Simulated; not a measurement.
# Se: energies, forces and stress near the listed structure

How do energy, forces, pressure and gap of Se change under further strains and shifts, swapped elements, distortions that keep the symmetry? Each case is one self-consistent run.

Program: an electronic-structure code. Level of theory: DFT PBE, scalar-relativistic, plane waves, PAW. These are calculated values, not measurements.

## Step 1: The structure to begin with

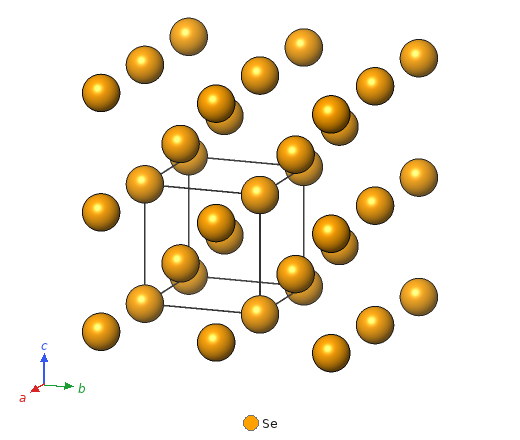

The starting structure, seen slightly off an axis (selenium orange). 2×2×2 cells are drawn. Atoms on the faces are drawn again on the opposite ones. The cell drawn here is the conventional one.

Structure file:

```cif
data_structure
_symmetry_space_group_name_H-M 'P 1'
_symmetry_Int_Tables_number 1
_cell_length_a 2.9505
_cell_length_b 2.9505
_cell_length_c 2.9505
_cell_angle_alpha 109.471
_cell_angle_beta 109.471
_cell_angle_gamma 109.471
_cell_volume 19.77
loop_
_atom_site_label
_atom_site_type_symbol
_atom_site_fract_x
_atom_site_fract_y
_atom_site_fract_z
_atom_site_occupancy
Se1 Se 0.00000 0.00000 0.00000 1
```

The structure comes from the Materials Project (structure only).

## Step 2: One element swapped, cell strained: Se → Te, first probe

Against the listed cell: Te takes all sites of Se, and lengths are scaled by 1.090 as a first guess of the size; strain xx, yy, zz, yz, xz, xy = +3.2, +3.2, +3.2, +0.0, +0.0, +0.0 %.

input.yaml reads:

```yaml
crystal:
  lattice:
    - [-1.9165094945, 1.9165094945, 1.9165094945]
    - [1.9165094945, -1.9165094945, 1.9165094945]
    - [1.9165094945, 1.9165094945, -1.9165094945]
  atoms:
    - { symbol: Te, position: [0.0, 0.0, 0.0] }
basis:
  ecutwfc: 420
kpoints:
  mp_grid: { grid: [6, 6, 6] }
hamiltonian:
  xc: pbe
scf:
  occupations: { method: gaussian, width: 0.1 }
output:
  forces: true
  stress: true
  eigenvalues: true
```

The run is started by

```
$ dft run input.yaml --threads 1 --pin off --max-ram 1331MiB --backend cpu --events-out ev --progress --plain --runs-dir out
```

Output:

```text
Warning: RAYON_NUM_THREADS=1 ignored (pool sized by the plan → 1); use --threads N
Engine: dft, x86_64-unknown-linux-gnu
Pseudopotentials: kind: paw
Pseudopotential: Te, paw, valence charge 16, recommended cutoff 420 eV (normal), Te.paw
Functional definition: PBE
  parameter kappa = 0.804
  parameter beta = 0.06672455060314922
  exchange = pbe_x(kappa = kappa, mu = beta*pi^2/3)
  correlation = pbe_c(beta = beta)
Crystal: 1 atoms, lattice volume = 28.157 Å³
Basis set: ecut = 420 eV, 555 PW (Γ), exchange–correlation on 48×48×48 points (8 copies of the dense FFT grid, shifted against one another)
Bands: 12, of which v1, the nominal top of the filled ones, is band 8 counted from 1 (7 counted from 0)
Symmetry: 48 space group operations
Space group: Im-3m (ITA 229), of the structure as read, at distance tolerance 3.0e-5 Å
k-points: 16 of 216
Non-local potential: Te, projectors of the file, l = 0: 2, l = 1: 2, l = 2: 2, l = 3: 2
PAW form: soft (Blöchl's): semilocal exchange-correlation on the pseudo side does not see the compensation charge
PAW one-centre angular grid: Te, 590 points (default); XC on 64 Gauss nodes
Initial density: superposition of atomic densities (neutral atoms: chi_scale 0, normalization atom), corrected by the library's trained network
Initial wavefunctions: pseudopotential atomic-orbital guess
Functional: x = pbe(κ = 0.804, μ = 0.2195149727645171), c = pbe(β = 0.06672455060314922)
SCF iter   1: F=—  HF=-6979.601388 eV  |F-HF|=—  |Δ(HF+E_count)|=         —  Δρ=8.67e-4  dr2=6.69e-5  ethr=1.77e-3  ⟨swp⟩=5.5  Hψ=1153  notcnv=0
preconditioner: auto → none  [insulator: Δε(μ)=0.190 eV  Ē_g=12.514 eV  σ=0.100 eV  W_gap=0.63  n_scr=12 (ndim 8)  ℏωp=17.1 eV  f_vac=0.000  D(μ)=0.91/eV (n_scr^D=12)  ε∞_Penn≈2.9]
SCF iter   2: F=—  HF=-6979.601016 eV  |F-HF|=—  |Δ(HF+E_count)|=   3.72e-4  Δρ=5.48e-4  dr2=6.09e-5  ethr=4.18e-7  ⟨swp⟩=2.6  Hψ=469  notcnv=0
SCF iter   3: F=—  HF=-6979.601032 eV  |F-HF|=—  |Δ(HF+E_count)|=   1.62e-5  Δρ=2.92e-4  dr2=1.10e-5  ethr=3.81e-7  ⟨swp⟩=2.8  Hψ=311  notcnv=0
SCF iter   4: F=—  HF=-6979.601051 eV  |F-HF|=—  |Δ(HF+E_count)|=   1.93e-5  Δρ=8.26e-5  dr2=2.99e-6  ethr=6.85e-8  ⟨swp⟩=2.4  Hψ=311  notcnv=0
SCF iter   5: F=—  HF=-6979.601050 eV  |F-HF|=—  |Δ(HF+E_count)|=   1.41e-6  Δρ=3.90e-5  dr2=6.80e-7  ethr=1.87e-8  ⟨swp⟩=2.0  Hψ=315  notcnv=0
SCF iter   6: F=-6979.601049 eV  HF=-6979.601049 eV  |F-HF|=7.65e-8  |Δ(HF+E_count)|=   3.46e-7  Δρ=1.34e-5  dr2=8.15e-8  ethr=6.25e-10  ⟨swp⟩=4.2  Hψ=975  notcnv=0
SCF 1 converged in 6 iterations: F = -6979.601049 eV  dr2 = 8.15e-8
SCF converged after 6 iterations
Free energy (F): -6979.601049 eV
Harris-Foulkes:  -6979.601049 eV  (|F-HF|=7.65e-8)
Internal energy: -6979.596507 eV  (E = F + TS)
E sigma→0 (E₀):  -6979.598778 eV
Entropy (-TS):   -0.004542 eV (-4.542 meV/atom)
Fermi energy:    11.623621 eV
--- Per-component energies (eV) ---
  E_band       = -223.743145
  E_kinetic    = 180.165130
  E_local      = -1016.187761  (includes V_loc(G=0)·N_el)
  E_nonlocal   = -310.583430
  E_hartree    = 703.136530
  E_xc         = -124.165377
  E_vxc        = -103.981437  (∫ρ·V_xc dr)
  E_paw        = -4661.990968  (= ΣΔE_a)
  E_vpaw       = -379.415269  (= ΣTr[D̂ρ^β])
  E_aug_tail   = -0.000185  (compensation charges beyond the density's cutoff)
  E_ewald      = -1749.970446
  E_smearing   = -0.004542  (= −TS)
  E_closure    = 0.000000  (closes the sum)
  Σ components = -6979.601049   (vs F -6979.601049, Δ=0.00e0)
--- Forces (eV/Å), atoms counted from 1 ---
  atom   1  Te    -0.00000000     0.00000000     0.00000000
  max |Σ_I F_I| component: 1.48e-31 eV/Å
--- Stress (GPa, compression-positive) ---
        0.152049       0.000000       0.000000
       -0.000000       0.152049       0.000000
        0.000000      -0.000000       0.152049
  P = ⅓ Tr σ = 0.1520 GPa (1.520 kbar)
--- Band table (eV; the first three rows and the last of 16) ---
  k-point 0: bands = ["-25.8956", "-25.8956", "-25.8956", "-25.8718", "-25.8718", "-2.5562", "14.4271", "14.4271", "14.4271", "21.3491", "21.6235", "21.6235"]
  k-point 1: bands = ["-25.8973", "-25.8911", "-25.8835", "-25.8739", "-25.8725", "-2.0513", "11.6478", "13.3928", "14.1795", "19.3964", "19.8600", "22.2773"]
  k-point 2: bands = ["-25.9009", "-25.8867", "-25.8739", "-25.8737", "-25.8593", "-0.6610", "7.5882", "11.9911", "13.6706", "17.5699", "18.4455", "22.9401"]
  k-point 15: bands = ["-25.8976", "-25.8976", "-25.8513", "-25.8513", "-25.8513", "2.7785", "8.4148", "8.4148", "8.4148", "14.3170", "14.3170", "28.0296"]
```

Run time: 1.4 s. Hardware: 1 thread of an x86-64 CPU, shared host; peak memory 0.28 GiB.

## Step 3: Substitution of an element, cell strained: Se → Te

input.yaml, as its differences from that of step 2:

```diff
@@ -10,3 +10,3 @@
 kpoints:
-  mp_grid: { grid: [6, 6, 6] }
+  mp_grid: { grid: [16, 16, 16] }
 hamiltonian:
```

The run is started by

```
$ dft run input.yaml --threads 1 --pin off --max-ram 1331MiB --backend cpu --events-out ev --progress --plain --runs-dir out
```

Output:

```text
Warning: RAYON_NUM_THREADS=1 ignored (pool sized by the plan → 1); use --threads N
[... 8 set-up lines as earlier in the session ...]
Crystal: 1 atoms, lattice volume = 28.157 Å³
Basis set: ecut = 420 eV, 555 PW (Γ), exchange–correlation on 48×48×48 points (8 copies of the dense FFT grid, shifted against one another)
Bands: 12, of which v1, the nominal top of the filled ones, is band 8 counted from 1 (7 counted from 0)
[... 2 set-up lines as earlier in the session ...]
k-points: 145 of 4096
[... 6 set-up lines as earlier in the session ...]
SCF iter   1: F=—  HF=-6979.640861 eV  |F-HF|=—  |Δ(HF+E_count)|=         —  Δρ=9.09e-4  dr2=1.11e-4  ethr=1.77e-3  ⟨swp⟩=5.2  Hψ=10437  notcnv=0
preconditioner: auto → Kerker (q_TF=auto, 2.483 Å⁻¹)  [metal: Δε(μ)=0.001 eV  Ē_g=12.511 eV  σ=0.100 eV  W_gap=0.00  n_scr=12 (ndim 8)  ℏωp=17.1 eV  f_vac=0.000  D(μ)=1.20/eV (n_scr^D=12)]
SCF iter   2: F=—  HF=-6979.640530 eV  |F-HF|=—  |Δ(HF+E_count)|=   3.31e-4  Δρ=5.25e-4  dr2=3.07e-5  ethr=6.93e-7  ⟨swp⟩=2.3  Hψ=4107  notcnv=0
SCF iter   3: F=—  HF=-6979.640580 eV  |F-HF|=—  |Δ(HF+E_count)|=   4.99e-5  Δρ=3.18e-4  dr2=1.15e-5  ethr=1.92e-7  ⟨swp⟩=2.5  Hψ=2363  notcnv=0
SCF iter   4: F=—  HF=-6979.640610 eV  |F-HF|=—  |Δ(HF+E_count)|=   2.98e-5  Δρ=2.78e-5  dr2=1.58e-7  ethr=7.22e-8  ⟨swp⟩=2.0  Hψ=2157  notcnv=0
iter 5 did not close the SCF: its close was put off for the readings that it lacked (scf_convergence_deferred on its scf_iter line)
SCF iter   5: F=-6979.640610 eV  HF=-6979.640610 eV  |F-HF|=1.29e-8  |Δ(HF+E_count)|=   9.32e-8  Δρ=8.42e-6  dr2=1.53e-8  ethr=9.90e-10  ⟨swp⟩=2.0  Hψ=2882  notcnv=0
SCF iter   6: F=-6979.640610 eV  HF=-6979.640610 eV  |F-HF|=4.34e-10  |Δ(HF+E_count)|=   1.44e-8  Δρ=1.64e-6  dr2=9.82e-10  ethr=9.56e-11  ⟨swp⟩=3.6  Hψ=6821  notcnv=0
SCF 1 converged in 6 iterations: F = -6979.640610 eV  dr2 = 9.82e-10
SCF converged after 6 iterations
Free energy (F): -6979.640610 eV
Harris-Foulkes:  -6979.640610 eV  (|F-HF|=4.34e-10)
Internal energy: -6979.634602 eV  (E = F + TS)
E sigma→0 (E₀):  -6979.637606 eV
Entropy (-TS):   -0.006008 eV (-6.008 meV/atom)
Fermi energy:    11.454383 eV
--- Per-component energies (eV) ---
  E_band       = -223.608243
  E_kinetic    = 180.202712
  E_local      = -1016.383016  (includes V_loc(G=0)·N_el)
  E_nonlocal   = -310.607545
  E_hartree    = 703.247676
  E_xc         = -124.224340
  E_vxc        = -104.048512  (∫ρ·V_xc dr)
  E_paw        = -4661.899457  (= ΣΔE_a)
  E_vpaw       = -379.268133  (= ΣTr[D̂ρ^β])
  E_aug_tail   = -0.000185  (compensation charges beyond the density's cutoff)
  E_ewald      = -1749.970446
  E_smearing   = -0.006008  (= −TS)
  E_closure    = -0.000000  (closes the sum)
  Σ components = -6979.640610   (vs F -6979.640610, Δ=0.00e0)
--- Forces (eV/Å), atoms counted from 1 ---
  atom   1  Te     0.00000000    -0.00000000     0.00000000
  max |Σ_I F_I| component: 3.20e-31 eV/Å
--- Stress (GPa, compression-positive) ---
        0.610227      -0.000000       0.000000
       -0.000000       0.610227      -0.000000
        0.000000       0.000000       0.610227
  P = ⅓ Tr σ = 0.6102 GPa (6.102 kbar)
--- Band table (eV; the first three rows and the last of 145) ---
  k-point 0: bands = ["-25.8805", "-25.8805", "-25.8805", "-25.8564", "-25.8564", "-2.5524", "14.4322", "14.4322", "14.4322", "21.3506", "21.6263", "21.6263"]
  k-point 1: bands = ["-25.8808", "-25.8798", "-25.8787", "-25.8568", "-25.8565", "-2.4806", "13.9093", "14.2469", "14.3952", "21.0766", "21.1266", "21.8324"]
  k-point 2: bands = ["-25.8816", "-25.8779", "-25.8735", "-25.8577", "-25.8568", "-2.2666", "12.6606", "13.7811", "14.2882", "20.0520", "20.3482", "22.3905"]
  k-point 144: bands = ["-25.8823", "-25.8823", "-25.8363", "-25.8363", "-25.8363", "2.7846", "8.4181", "8.4181", "8.4181", "14.3158", "14.3158", "28.0330"]
```

It took 5.6 s on 1 thread of an x86-64 CPU, shared host; peak memory 0.34 GiB.

## Step 4: A distortion that keeps the symmetry

The change: strain xx, yy, zz, yz, xz, xy = +0.1, +0.1, +0.1, +0.0, +0.0, +0.0 %.

input.yaml reads:

```yaml
crystal:
  lattice:
    - [-1.7048624773, 1.7048624773, 1.7048624773]
    - [1.7048624773, -1.7048624773, 1.7048624773]
    - [1.7048624773, 1.7048624773, -1.7048624773]
  atoms:
    - { symbol: Se, position: [0.0, 0.0, 0.0] }
basis:
  ecutwfc: 420
kpoints:
  mp_grid: { grid: [18, 18, 18] }
hamiltonian:
  xc: pbe
scf:
  occupations: { method: gaussian, width: 0.1 }
output:
  forces: true
  stress: true
  eigenvalues: true
  populations: true
```

The run is started by

```
$ dft run input.yaml --threads 1 --pin off --max-ram 1331MiB --backend cpu --events-out ev --progress --plain --runs-dir out
```

Output:

```text
Warning: RAYON_NUM_THREADS=1 ignored (pool sized by the plan → 1); use --threads N
[... 2 set-up lines as earlier in the session ...]
Pseudopotential: Se, paw, valence charge 16, recommended cutoff 420 eV (normal), Se.paw
[... 5 set-up lines as earlier in the session ...]
Crystal: 1 atoms, lattice volume = 19.821 Å³
Basis set: ecut = 420 eV, 381 PW (Γ), exchange–correlation on 40×40×40 points (8 copies of the dense FFT grid, shifted against one another)
Bands: 12, of which v1, the nominal top of the filled ones, is band 8 counted from 1 (7 counted from 0)
[... 1 set-up line as earlier in the session ...]
Space group: Im-3m (ITA 229), of the structure as read, at distance tolerance 2.7e-5 Å
k-points: 195 of 5832
Non-local potential: Se, projectors of the file, l = 0: 2, l = 1: 2, l = 2: 3, l = 3: 1
[... 1 set-up line as earlier in the session ...]
PAW one-centre angular grid: Se, 590 points (default); XC on 64 Gauss nodes
[... 3 set-up lines as earlier in the session ...]
SCF iter   1: F=—  HF=-5468.492553 eV  |F-HF|=—  |Δ(HF+E_count)|=         —  Δρ=1.31e-3  dr2=1.03e-4  ethr=1.77e-3  ⟨swp⟩=5.2  Hψ=13833  notcnv=0
preconditioner: auto → Kerker (q_TF=auto, 2.633 Å⁻¹)  [metal: Δε(μ)=0.016 eV  Ē_g=15.145 eV  σ=0.100 eV  W_gap=0.09  n_scr=12 (ndim 8)  ℏωp=20.4 eV  f_vac=0.000  D(μ)=0.61/eV (n_scr^D=0)]
SCF iter   2: F=—  HF=-5468.492727 eV  |F-HF|=—  |Δ(HF+E_count)|=   1.74e-4  Δρ=7.66e-4  dr2=3.10e-5  ethr=6.44e-7  ⟨swp⟩=2.4  Hψ=5279  notcnv=0
SCF iter   3: F=—  HF=-5468.492842 eV  |F-HF|=—  |Δ(HF+E_count)|=   1.16e-4  Δρ=2.06e-4  dr2=3.45e-6  ethr=1.94e-7  ⟨swp⟩=2.0  Hψ=3870  notcnv=0
SCF iter   4: F=—  HF=-5468.492844 eV  |F-HF|=—  |Δ(HF+E_count)|=   1.68e-6  Δρ=6.79e-5  dr2=4.38e-7  ethr=2.16e-8  ⟨swp⟩=2.0  Hψ=3866  notcnv=0
iter 5 did not close the SCF: its close was put off for the readings that it lacked (scf_convergence_deferred on its scf_iter line)
SCF iter   5: F=-5468.492844 eV  HF=-5468.492844 eV  |F-HF|=9.54e-9  |Δ(HF+E_count)|=   1.89e-7  Δρ=2.03e-5  dr2=4.81e-8  ethr=2.74e-9  ⟨swp⟩=2.0  Hψ=3867  notcnv=0
SCF iter   6: F=-5468.492844 eV  HF=-5468.492844 eV  |F-HF|=5.08e-9  |Δ(HF+E_count)|=   9.56e-9  Δρ=5.52e-6  dr2=6.52e-9  ethr=3.01e-10  ⟨swp⟩=3.1  Hψ=8061  notcnv=0
SCF 1 converged in 6 iterations: F = -5468.492844 eV  dr2 = 6.52e-9
SCF converged after 6 iterations
Free energy (F): -5468.492844 eV
Harris-Foulkes:  -5468.492844 eV  (|F-HF|=5.08e-9)
Internal energy: -5468.489780 eV  (E = F + TS)
E sigma→0 (E₀):  -5468.491312 eV
Entropy (-TS):   -0.003065 eV (-3.065 meV/atom)
Fermi energy:    11.673800 eV
--- Per-component energies (eV) ---
  E_band       = -337.535437
  E_kinetic    = 116.958122
  E_local      = -2036.803322  (includes V_loc(G=0)·N_el)
  E_nonlocal   = -593.931216
  E_hartree    = 1028.502377
  E_xc         = -103.624445
  E_vxc        = -97.457357  (∫ρ·V_xc dr)
  E_paw        = -1912.373383  (= ΣΔE_a)
  E_vpaw       = 216.698059  (= ΣTr[D̂ρ^β])
  E_aug_tail   = -0.000604  (compensation charges beyond the density's cutoff)
  E_ewald      = -1967.217309
  E_smearing   = -0.003065  (= −TS)
  E_closure    = 0.000000  (closes the sum)
  Σ components = -5468.492844   (vs F -5468.492844, Δ=0.00e0)
--- Forces (eV/Å), atoms counted from 1 ---
  atom   1  Se     0.00000000     0.00000000    -0.00000000
  max |Σ_I F_I| component: 4.52e-31 eV/Å
--- Stress (GPa, compression-positive) ---
        1.958383      -0.000000       0.000000
       -0.000000       1.958383      -0.000000
        0.000000      -0.000000       1.958383
  P = ⅓ Tr σ = 1.9584 GPa (19.584 kbar)
--- Band table (eV; the first three rows and the last of 195) ---
  k-point 0: bands = ["-36.8465", "-36.8465", "-36.8465", "-36.8379", "-36.8379", "-4.7274", "14.7112", "14.7112", "14.7112", "23.0994", "24.1844", "24.1844"]
  k-point 1: bands = ["-36.8466", "-36.8463", "-36.8460", "-36.8380", "-36.8379", "-4.6606", "14.2790", "14.5666", "14.6856", "23.3377", "23.8779", "24.1219"]
  k-point 2: bands = ["-36.8468", "-36.8457", "-36.8444", "-36.8383", "-36.8380", "-4.4613", "13.1843", "14.1850", "14.6112", "22.9026", "23.1939", "24.7380"]
  k-point 194: bands = ["-36.8475", "-36.8475", "-36.8297", "-36.8297", "-36.8297", "1.3214", "8.3025", "8.3025", "8.3025", "15.6154", "15.6154", "35.0145"]
--- Löwdin populations: 1 site ---
  site symbol       q [e]
     0     Se     15.9481
  spilling = 0.003241 (of n_electrons = 16.000000)
```

Run time: 7 s. Hardware: 1 thread of an x86-64 CPU, shared host; peak memory 0.35 GiB.

Site by site:

```csv
atom,Löwdin electrons
Se1,15.95
```

## Step 5: A distortion of lower symmetry

What differs from the listed cell: strain xx, yy, zz, yz, xz, xy = -2.7, -4.5, -0.6, +0.0, -0.9, +0.0 %.

input.yaml reads:

```yaml
crystal:
  lattice:
    - [-1.6740981953, 1.6260950133, 1.7092403402]
    - [1.6419711544, -1.6260950133, 1.6771132993]
    - [1.6740981953, 1.6260950133, -1.7092403402]
  atoms:
    - { symbol: Se, position: [0.0, 0.0, 0.0] }
basis:
  ecutwfc: 420
kpoints:
  mp_grid: { grid: [16, 16, 16] }
hamiltonian:
  xc: pbe
scf:
  occupations: { method: gaussian, width: 0.1 }
output:
  forces: true
  stress: true
  eigenvalues: true
```

The run is started by

```
$ dft run input.yaml --threads 1 --pin off --max-ram 1331MiB --backend cpu --events-out ev --progress --plain --runs-dir out
```

Output:

```text
Warning: RAYON_NUM_THREADS=1 ignored (pool sized by the plan → 1); use --threads N
[... 8 set-up lines as earlier in the session ...]
Crystal: 1 atoms, lattice volume = 18.258 Å³
Basis set: ecut = 420 eV, 353 PW (Γ), exchange–correlation on 40×40×40 points (8 copies of the dense FFT grid, shifted against one another)
Bands: 12, of which v1, the nominal top of the filled ones, is band 8 counted from 1 (7 counted from 0)
Symmetry: 4 space group operations
Space group: C2/m (ITA 12), of the structure as read, at distance tolerance 2.6e-5 Å
k-points: 1098 of 4096
[... 6 set-up lines as earlier in the session ...]
SCF iter   1: F=—  HF=-5468.423363 eV  |F-HF|=—  |Δ(HF+E_count)|=         —  Δρ=1.52e-3  dr2=1.11e-4  ethr=1.77e-3  ⟨swp⟩=5.3  Hψ=77989  notcnv=0
preconditioner: auto → none  [metal: Δε(μ)=0.001 eV  Ē_g=15.698 eV  σ=0.100 eV  W_gap=0.01  n_scr=2 (ndim 8)  ℏωp=21.3 eV  f_vac=0.000  D(μ)=0.74/eV (n_scr^D=8)  sad-step TF]
SCF iter   2: F=—  HF=-5468.423598 eV  |F-HF|=—  |Δ(HF+E_count)|=   2.34e-4  Δρ=9.61e-4  dr2=5.74e-5  ethr=6.96e-7  ⟨swp⟩=2.0  Hψ=27032  notcnv=0
SCF iter   3: F=—  HF=-5468.423747 eV  |F-HF|=—  |Δ(HF+E_count)|=   1.50e-4  Δρ=2.94e-4  dr2=1.46e-5  ethr=3.59e-7  ⟨swp⟩=2.0  Hψ=21619  notcnv=0
SCF iter   4: F=—  HF=-5468.423737 eV  |F-HF|=—  |Δ(HF+E_count)|=   1.03e-5  Δρ=1.02e-4  dr2=1.46e-6  ethr=9.15e-8  ⟨swp⟩=2.0  Hψ=21678  notcnv=0
SCF iter   5: F=—  HF=-5468.423737 eV  |F-HF|=—  |Δ(HF+E_count)|=   4.93e-7  Δρ=3.42e-5  dr2=1.54e-7  ethr=9.10e-9  ⟨swp⟩=2.2  Hψ=17013  notcnv=0
SCF iter   6: F=-5468.423737 eV  HF=-5468.423737 eV  |F-HF|=3.53e-9  |Δ(HF+E_count)|=   4.01e-8  Δρ=4.98e-6  dr2=4.17e-9  ethr=6.25e-10  ⟨swp⟩=5.1  Hψ=60157  notcnv=0
SCF 1 converged in 6 iterations: F = -5468.423737 eV  dr2 = 4.17e-9
SCF converged after 6 iterations
Free energy (F): -5468.423737 eV
Harris-Foulkes:  -5468.423737 eV  (|F-HF|=3.53e-9)
Internal energy: -5468.420058 eV  (E = F + TS)
E sigma→0 (E₀):  -5468.421897 eV
Entropy (-TS):   -0.003679 eV (-3.679 meV/atom)
Fermi energy:    13.218002 eV
--- Per-component energies (eV) ---
  E_band       = -315.752357
  E_kinetic    = 118.418760
  E_local      = -1950.496863  (includes V_loc(G=0)·N_el)
  E_nonlocal   = -593.894036
  E_hartree    = 995.907370
  E_xc         = -104.361253
  E_vxc        = -98.449395  (∫ρ·V_xc dr)
  E_paw        = -1912.307225  (= ΣΔE_a)
  E_vpaw       = 216.852179  (= ΣTr[D̂ρ^β])
  E_aug_tail   = -0.000595  (compensation charges beyond the density's cutoff)
  E_ewald      = -2021.686216
  E_smearing   = -0.003679  (= −TS)
  E_closure    = 0.000000  (closes the sum)
  Σ components = -5468.423737   (vs F -5468.423737, Δ=0.00e0)
--- Forces (eV/Å), atoms counted from 1 ---
  atom   1  Se     0.00000000    -0.00000000     0.00000000
  max |Σ_I F_I| component: 9.63e-35 eV/Å
--- Stress (GPa, compression-positive) ---
       10.267926      -0.000000      -1.042954
       -0.000000      10.752054       0.000000
       -1.042954       0.000000       8.810051
  P = ⅓ Tr σ = 9.9433 GPa (99.433 kbar)
--- Band table (eV; the first three rows and the last of 1098) ---
  k-point 0: bands = ["-35.4230", "-35.4192", "-35.4110", "-35.4042", "-35.4029", "-3.9665", "16.5196", "16.7984", "16.8557", "25.3487", "25.9270", "25.9966"]
  k-point 1: bands = ["-35.4226", "-35.4188", "-35.4106", "-35.4043", "-35.4029", "-3.8714", "16.1351", "16.4332", "16.7450", "25.2031", "25.7594", "26.2440"]
  k-point 2: bands = ["-35.4221", "-35.4172", "-35.4098", "-35.4046", "-35.4028", "-3.5878", "14.7538", "15.8455", "16.5604", "24.3283", "24.5973", "27.2394"]
  k-point 1097: bands = ["-35.4201", "-35.4172", "-35.3980", "-35.3920", "-35.3909", "3.0810", "9.1116", "9.5794", "9.9081", "16.6334", "16.9468", "37.0752"]
```

It took 28 s on 1 thread of an x86-64 CPU, shared host; peak memory 0.53 GiB.

## Step 6: Results

| step | case | energy (meV/atom) | pressure (GPa) | largest force (eV/Å) | gap on the mesh (eV) |
| --- | --- | --- | --- | --- | --- |
| 3 | substitution of an element, cell strained: Se → Te | n/a | 0.6 | 0.00 | 0.00 |
| 4 | a distortion that keeps the symmetry | +0.0 | 2.0 | 0.00 | 0.00 |
| 5 | a distortion of lower symmetry | +69.4* | 9.9 | 0.00 | 0.00 |

Energies are counted from step 4, with the smearing taken to zero; a star marks another k mesh, which can shift energies by itself, so starred rows don't rank against the others. Other atoms or functionals have another zero of energy (n/a). A gap of 0.00 means none on the mesh at this level.

The distorted cells of the listed formula and level show no gap on the mesh. The runs treat Te without spin-orbit coupling. Spin polarisation is off in the runs that give these values; a magnetic solution could lie lower.
